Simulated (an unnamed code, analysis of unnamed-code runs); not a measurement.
# A hop of H in Li2O (Fm-3m), charge +1, part 2 of 4

Wanted: path and barrier of a jump of H in Li2O (Fm-3m) at charge +1. The case: H transfer from O to O, in a cell of 81 host atoms with 1 H put in.

unnamed code; plane-wave PAW DFT, PBEsol; nudged elastic band between two relaxed defect structures at fixed charge in a uniform background; PAW set soft_1.

So far: The structure; Relaxation of the start point, charge +1.

### 2. Relaxation of the start point, charge +1 (continued)

Level of this step: plane-wave PAW DFT, PBEsol; relaxation of all atoms of a defect supercell at fixed charge in a uniform background; PAW set soft_1 (unnamed code).

Relaxation path:

| step | energy less that of the first step (eV) | largest force component (eV/Å) |
| --- | --- | --- |
| 1 | 0.0000 | 3.7142 |
| 2 | -1.2558 | 2.1834 |
| 3 | -1.9866 | 0.7405 |
| 4 | -2.0980 | 0.1413 |
| 5 | -2.1109 | 0.1447 |
| 6 | -2.1156 | 0.0435 |
| 7 | -2.1168 | 0.0214 |
| 8 | -2.1171 | 0.0992 |
| 9 | -2.1209 | 0.2585 |
| 10 | -2.1239 | 0.1484 |
| 11 | -2.1431 | 0.1433 |
| 12 | -2.1345 | 1.2275 |
| 13 | -2.1532 | 0.0824 |
| 14 | -2.1594 | 0.0720 |
| 15 | -2.1600 | 0.0032 |
| 16 | -2.1600 | 0.0033 |

Relaxation step 12 was tried and not accepted.

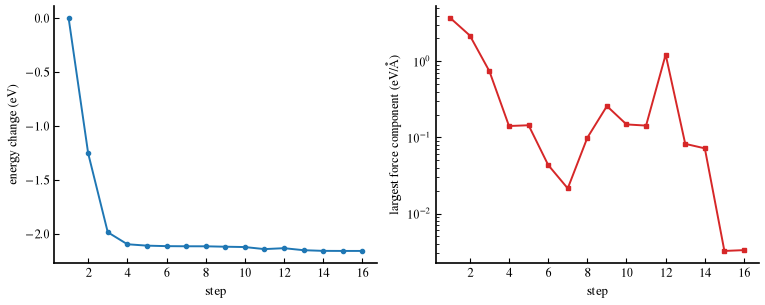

Energy and largest force along the relaxation.

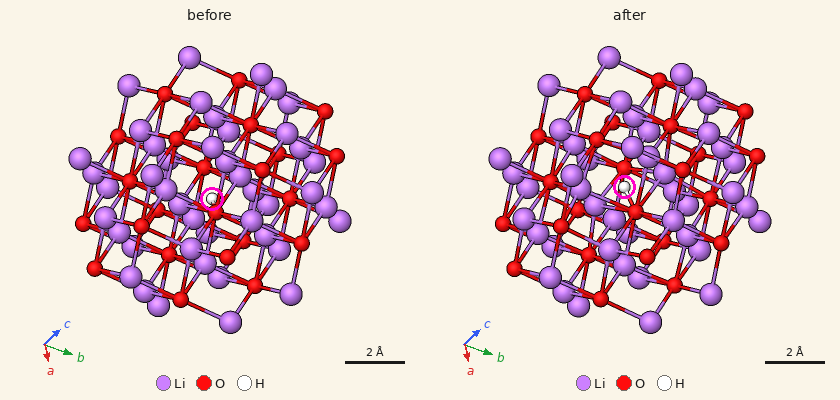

Before and after: the atoms that start within 5 Å of the centre. H82, which moves most, is ringed if it is among them.

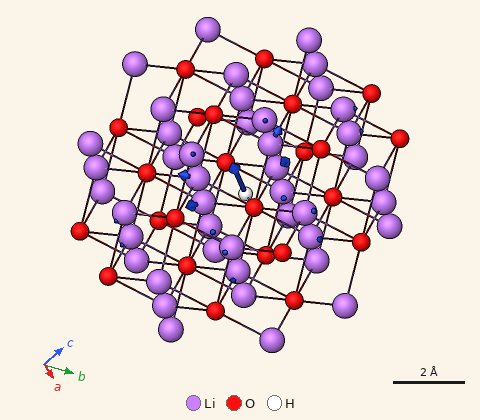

Displacements in the relaxation from the typed sites near the centre, exaggerated, the mean shift taken out; the longest in the cell stands for 0.73 Å.

The atoms that moved most (Å, from the sites as typed, ahead of the random displacement, the mean shift of all atoms taken out):

| atom | dx | dy | dz | length |
| --- | --- | --- | --- | --- |
| H82 | -0.019 | 0.666 | -0.298 | 0.730 |
| Li31 | -0.174 | -0.183 | -0.089 | 0.268 |
| Li44 | 0.166 | -0.168 | -0.076 | 0.248 |
| Li62 | -0.158 | 0.156 | -0.075 | 0.234 |
| Li34 | 0.153 | 0.144 | -0.072 | 0.223 |
| Li40 | 0.055 | -0.066 | 0.027 | 0.090 |
| Li68 | -0.054 | -0.062 | 0.027 | 0.086 |
| Li71 | 0.060 | 0.052 | 0.032 | 0.086 |

Neighbours of H82 at the end:

| atom | distance (Å) |
| --- | --- |
| O72 | 0.981 |
| Li31 | 1.852 |
| Li44 | 1.861 |
| Li62 | 1.862 |
| Li34 | 1.877 |
| O45 | 2.585 |
| O63 | 2.588 |
| O39 | 2.624 |
| O57 | 2.626 |

Numbers from this step:

| Property | Result |
| --- | --- |
| free energy | -26206.4163 eV |
| r.m.s. move of the farther half of the atoms | 0.02040 Å |
| largest move from the ideal geometry of this structure, a common shift of the far atoms taken out | 0.7382 Å |

The relaxation gained 2.160 eV and ended with a largest force component of 0.0033 eV/Å.

### 3. Relaxation of the end point, charge +1

The end point is relaxed in the same cell and settings, so that the two energies compare. Atoms more than 3.2 Å from the middle of the hop start where the first relaxation left them, the nearer ones on or close to their ideal places, with small random displacements.

Input file qp1.end/input.yaml:

```yaml
crystal:
  lattice:
    - [0.0, 6.86718926, 6.86718926]
    - [6.86718926, 0.0, 6.86718926]
    - [6.86718926, 6.86718926, 0.0]
  atoms:
    - { symbol: Li, position: [0.24959953, 0.25032418, 0.25000214] }
    - { symbol: Li, position: [0.08350021, 0.08203144, 0.08380097] }
[... 4 atom lines left out ...]
    - { symbol: Li, position: [0.25, 0.25, 0.91666667] }
[... 5 atom lines left out ...]
    - { symbol: Li, position: [0.25, 0.58333333, 0.58333333] }
[... 17 atom lines left out ...]
    - { symbol: Li, position: [0.58333333, 0.25, 0.58333333] }
[... 2 atom lines left out ...]
    - { symbol: Li, position: [0.58333333, 0.25, 0.91666667] }
    - { symbol: Li, position: [0.41666667, 0.08333333, 0.75] }
[... 4 atom lines left out ...]
    - { symbol: Li, position: [0.58333333, 0.58333333, 0.58333333] }
[... 3 atom lines left out ...]
    - { symbol: Li, position: [0.41666667, 0.41666667, 0.75] }
    - { symbol: O, position: [0.33333333, 0.33333333, 0.66666667] }
[... 16 atom lines left out ...]
    - { symbol: Li, position: [0.75, 0.08333333, 0.75] }
[... 5 atom lines left out ...]
    - { symbol: Li, position: [0.75, 0.41666667, 0.41666667] }
[... 3 atom lines left out ...]
    - { symbol: O, position: [0.66666667, 0.33333333, 0.66666667] }
[... 9 atom lines left out ...]
    - { symbol: H, position: [0.43463, 0.333333, 0.666667] }
total_charge: 1
basis:
  ecutwfc: 420
  xc_grid: 2
hamiltonian:
  xc: pbesol
  pseudopotentials: { kind: paw, paw: { folder: soft_1 }, xc_functional: pbe }
kpoints:
  mp_grid: { grid: [1, 1, 1], shift: [0.25, 0.25, 0.25] }
scf:
  occupations: { method: fixed }
  max_iter: 150
output:
  forces: true
relax:
  f_tol: 0.02
  max_steps: 70
  random_displacement: { amplitude: 0.01, seed: 4771 }
```

On the command line:

```sh
> dft run input.yaml --threads 4 --pin off --max-ram 8478MiB --backend cpu --events-out ev --progress --plain --runs-dir out
```

Numbers of over 12 decimals in the logs are rounded to 6 here.

The program printed:

```text
[...]
Crystal: 82 atoms, lattice volume = 647.690 Å³
Basis set: ecut = 420 eV, 12627 PW (Γ), exchange–correlation on 144×144×144 points (8 copies of the dense FFT grid, shifted against one another)
Bands: 244, of which v1, the nominal top of the filled ones, is band 162 counted from 1 (161 counted from 0)
Symmetry: 1 space group operations
k-points: 1
[...]
SCF iter   1: F=—  HF=-26203.755654 eV  |F-HF|=—  |Δ(HF+E_count)|=         —  Δρ=5.20e-2  dr2=1.36e1  ethr=3.10e-3  ⟨swp⟩=4.0  Hψ=744  notcnv=0  defer=77
[...]
SCF iter   8: F=-26204.289256 eV  HF=-26204.289254 eV  |F-HF|=2.20e-6  |Δ(HF+E_count)|=   7.73e-6  Δρ=4.92e-5  dr2=9.85e-6  ethr=3.09e-9  ⟨swp⟩=2.0  Hψ=650  notcnv=0
SCF 1 converged in 8 iterations: F = -26204.289256 eV  dr2 = 9.85e-6
[...]
max |Σ_I F_I| component: 6.84e-5 eV/Å
--- Relaxed structure (19 steps of the walk, 19 accepted, 0 SCFs on fresh bases) ---
  F+E_penalty+E_count = -26206.41624071 eV   max|allowed force component| = 7.580e-3 eV/Å
  atoms:
    - { symbol: Li, position: [0.249651, 0.250897, 0.249228] }
    - { symbol: Li, position: [0.078403, 0.080493, 0.085383] }
[...]
- { symbol: Li, position: [0.232806, 0.244582, 0.945003] }
[...]
- { symbol: Li, position: [0.613275, 0.244569, 0.564557] }
[...]
- { symbol: Li, position: [0.586157, 0.247228, 0.917950] }
    - { symbol: Li, position: [0.422737, 0.056392, 0.754379] }
[...]
- { symbol: Li, position: [0.587666, 0.589967, 0.575624] }
    [... 3 atoms left out ...]
    - { symbol: Li, position: [0.423877, 0.436183, 0.755519] }
    - { symbol: O, position: [0.335110, 0.332480, 0.666777] }
    [... 16 atoms left out ...]
    - { symbol: Li, position: [0.751830, 0.082077, 0.751986] }
    [... 9 atoms left out ...]
    - { symbol: O, position: [0.664324, 0.335129, 0.664751] }
    [... 9 atoms left out ...]
    - { symbol: H, position: [0.406488, 0.264376, 0.738217] }
[key lines of the parts left out:]
SCF converged after 5 iterations
Free energy (F): -26206.416241 eV
Fermi energy:    2.968722 eV
```

Elapsed: 2.1 min, on 4 threads of Arm Neoverse V1, shared host; peak memory 1.1 GiB; 6.9 min of CPU time.

The steps of the relaxation:

| step | energy less that of the first step (eV) | largest force component (eV/Å) |
| --- | --- | --- |
| 1 | 0.0000 | 3.8689 |
| 2 | -1.2456 | 2.2742 |
| 3 | -1.8353 | 1.8893 |
| 4 | -2.0350 | 0.4703 |
| 5 | -2.0682 | 0.2256 |
| 6 | -2.0827 | 0.0378 |
| 7 | -2.0836 | 0.0122 |
| 8 | -2.0837 | 0.0302 |
| 9 | -2.0840 | 0.0102 |
| 10 | -2.0840 | 0.0080 |
| 11 | -2.0841 | 0.0096 |
| 12 | -2.0845 | 0.0341 |
| 13 | -2.0846 | 0.2114 |
| 14 | -2.0999 | 0.0845 |
| 15 | -2.1033 | 0.1497 |
| 16 | -2.1219 | 0.2971 |
| 17 | -2.1270 | 0.0210 |
| 18 | -2.1270 | 0.0238 |
| 19 | -2.1270 | 0.0076 |

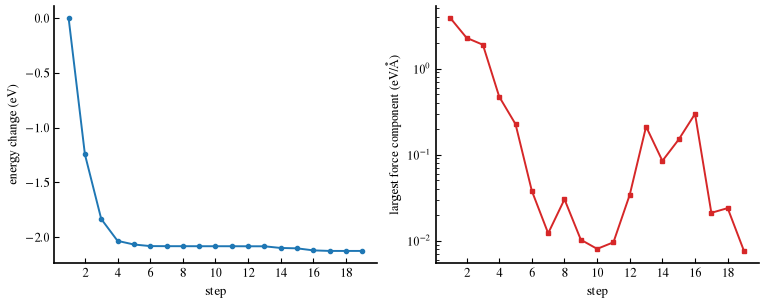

Energy and largest force along the relaxation.

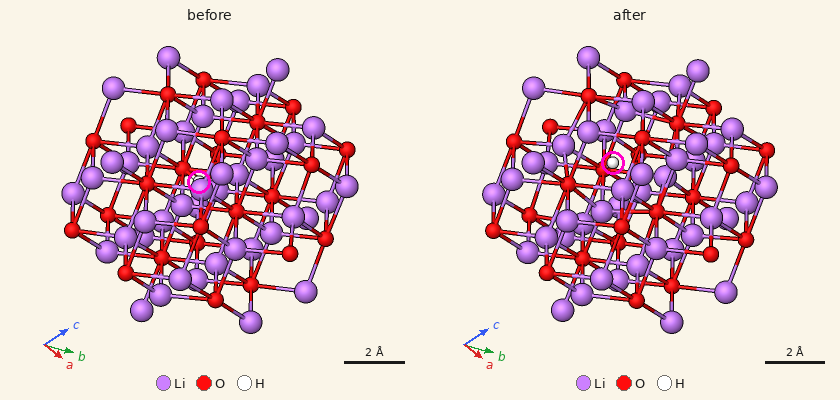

Before and after: the atoms that start within 5 Å of the centre. H82, which moves most, is ringed if it is among them.

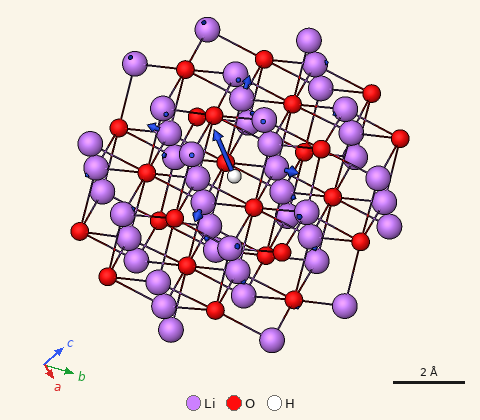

Displacements in the relaxation from the typed sites near the centre, exaggerated; the longest in the cell stands for 0.73 Å.

The atoms that moved most (Å, from the sites as typed, ahead of the random displacement):

| atom | dx | dy | dz | length |
| --- | --- | --- | --- | --- |
| H82 | 0.019 | 0.297 | -0.667 | 0.731 |
| Li44 | 0.173 | 0.087 | 0.183 | 0.267 |
| Li31 | -0.165 | 0.076 | 0.168 | 0.247 |
| Li7 | 0.159 | 0.076 | -0.156 | 0.235 |
| Li35 | -0.154 | 0.071 | -0.144 | 0.222 |
| Li41 | -0.056 | -0.028 | 0.067 | 0.092 |
| Li13 | 0.054 | -0.028 | 0.063 | 0.088 |
| Li71 | -0.055 | -0.062 | -0.012 | 0.084 |

Neighbours of H82 at the end:

| atom | distance (Å) |
| --- | --- |
| O45 | 0.981 |
| Li44 | 1.852 |
| Li31 | 1.862 |
| Li7 | 1.862 |
| Li35 | 1.876 |
| O39 | 2.587 |
| O72 | 2.587 |
| O30 | 2.624 |
| O63 | 2.624 |

This step gave:

```yaml
free_energy: -26206.4162 eV
r_m_s_move_of_the_farther_half_of_the_atoms: 0.02048 Å
largest_move_from_the_ideal_geometry_of_this_structure_a_common_shift_of_the_far_atoms_taken_out: 0.7406 Å
```

The relaxation gained 2.127 eV and ended with a largest force component of 0.0076 eV/Å. The end lies within 1 meV of the start.

(Part 2 of 4 ends here.)

[Logs are printed without paths, hosts, clocks, repeated set-up lines and the standing remarks that a program may print on its own settings, such as how far it seeks lower states.]

[Hosts, paths, dates, database ids (printed as entryN), source tags and the programs' standing remarks are cut or masked in the printed files.]
